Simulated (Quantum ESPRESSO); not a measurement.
# Simulated emission lines of MgSe

MgSe, cubic, space group Fm3̄m (No. 225), a = 5.451 Å. A PBEsol calculation by Quantum ESPRESSO (a plane-wave cutoff of 544 eV and 10 × 10 × 10 k-points). Each emission line was made from the density of states around the emitting atom, broadened by 0.5 eV (Gaussian, full width), by the core hole's lifetime and by 0.05 eV more for each eV of depth, for the lifetime of the hole that is left in the band, without transition matrix elements; energies count from the valence-band top, not from the core level.

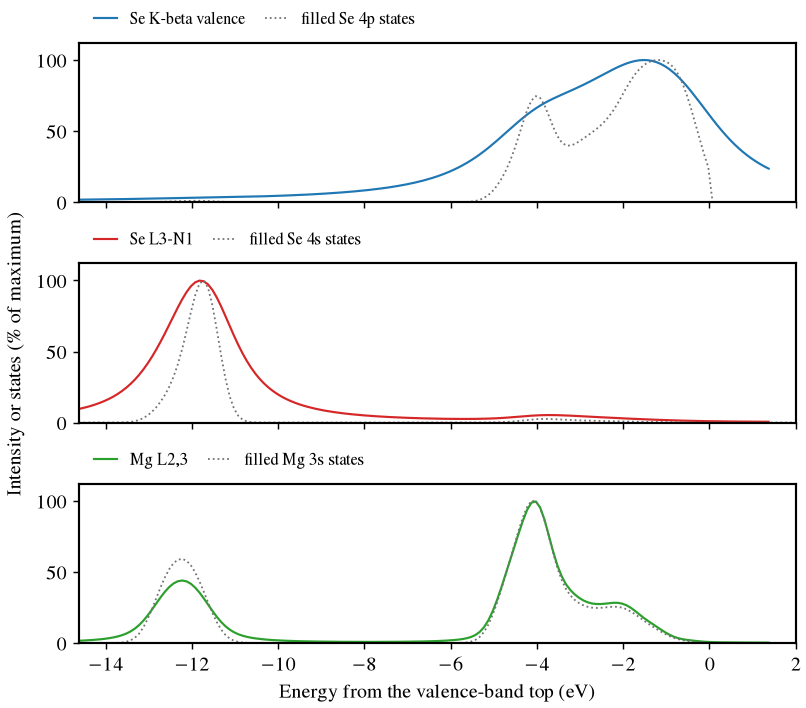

Maxima of at least 15 % of a line's height: Se K-beta valence at −1.5 eV; Se L3-N1 at −11.8 eV; Mg L2,3 at −12.2 eV (44 %), −4.0 eV (100 %) and −2.2 eV (28 %). Each line shows only some of the states around its own atom: Se K-beta valence the p states of Se; Se L3-N1 the s states of Se; Mg L2,3 the s and d states of Mg (this run's projection holds Mg 3s alone).

Measured cost of this study's runs, whether or not they are used above (PBEsol, MgSe, 2 atoms, k-mesh 10×10×10, cutoff 544.2 eV), all on 4 MPI ranks of Arm Neoverse V2, shared host:

| program | run | wall time |
| --- | --- | --- |
| Quantum ESPRESSO's pw.x | SCF | 4.2 s |
| Quantum ESPRESSO's projwfc.x | projections | 1 s |

Each time is that of one step. Some steps read the files of earlier runs, which need not all be listed here.

[This study's Quantum ESPRESSO runs used version 7.5.]
